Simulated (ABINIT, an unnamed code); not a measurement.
Two runs on LiF (Griceite).

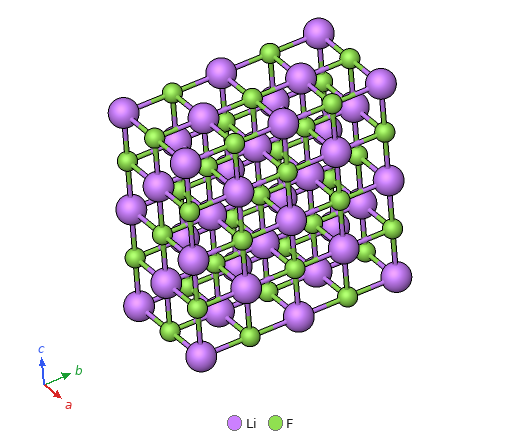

The structure (lithium purple, fluorine green). 1×2×2 conventional cells are drawn. Some periodic images of atoms are drawn too.

```xyz
2
Lattice="0.0000 2.0140 2.0140 2.0140 0.0000 2.0140 2.0140 2.0140 0.0000" Properties=species:S:1:pos:R:3 pbc="T T T"
Li    0.0000    0.0000    0.0000
F     2.0140    2.0140    2.0140
```

The cell and positions come from the Crystallography Open Database and are kept as given unless a step says otherwise.

The first (ABINIT, G0W0 on LDA, norm-conserving files, 6×6×6 mesh, 24 bands, screening to 141.5 eV, Godby-Needs plasmon pole) moved the gap on the mesh from 8.86 eV to 13.53 eV.

Q: What gap does the second give (ABINIT, G0W0 on LDA, norm-conserving files, 6×6×6 mesh, 53 bands, screening to 217.7 eV, Godby-Needs plasmon pole)?

13.58 eV, that is +0.05 eV from the first. More bands and a higher cutoff deepen the correlation part, unequally for the two edges.

In the G0W0 run levels were corrected at 1 k point alone, so a gap called «on the mesh» is the least over those, and an edge elsewhere would be missed.

Measured cost of this study's runs, whether or not they are used above (ABINIT, LDA, LiF, 2 atoms, cutoff 36 Ha), all on 1 thread of Arm Neoverse V1, shared host:

| run | k-mesh | bands | screening cutoff | frequencies | wall time |
| --- | --- | --- | --- | --- | --- |
| SCF | 8×8×8 | – | – | – | 8 s |
| states at fixed density | 6×6×6 | 57 | – | – | 16 s |
| screening | 6×6×6 | 24 | 5.2 Ha | plasmon pole | 14 s |
| G0W0 self-energy | 6×6×6 | 24 | 5.2 Ha | plasmon pole | 2.4 s |
| screening | 6×6×6 | 53 | 8 Ha | plasmon pole | 65 s |
| G0W0 self-energy | 6×6×6 | 53 | 8 Ha | plasmon pole | 6.3 s |

Each time is that of one step. Some steps read the files of earlier runs, which need not all be listed here.

[Paths, hosts, dates, memory and timing lines, banners, echoed tables and standing remarks are left out of the program output.]

[Logs are printed without paths, hosts, clocks, repeated set-up lines and the standing remarks that a program may print on its own settings, such as how far it seeks lower states.]

[Runs of the session that timed out or met a known fault of the program may be left out.]

[Hosts, paths, dates, database ids (printed as entryN), source tags and the programs' standing remarks are cut or masked in the printed files.]

[G0W0 gaps are taken among the corrected bands and points alone; a level outside them can change the order at an edge.]

[Where the unnamed code stands beside ABINIT at settings called matched, ABINIT's density can come from a denser mesh and the files from another edition; pairs whose starting gaps differed by over 0.03 eV were left out, so agreement reads better than it is.]
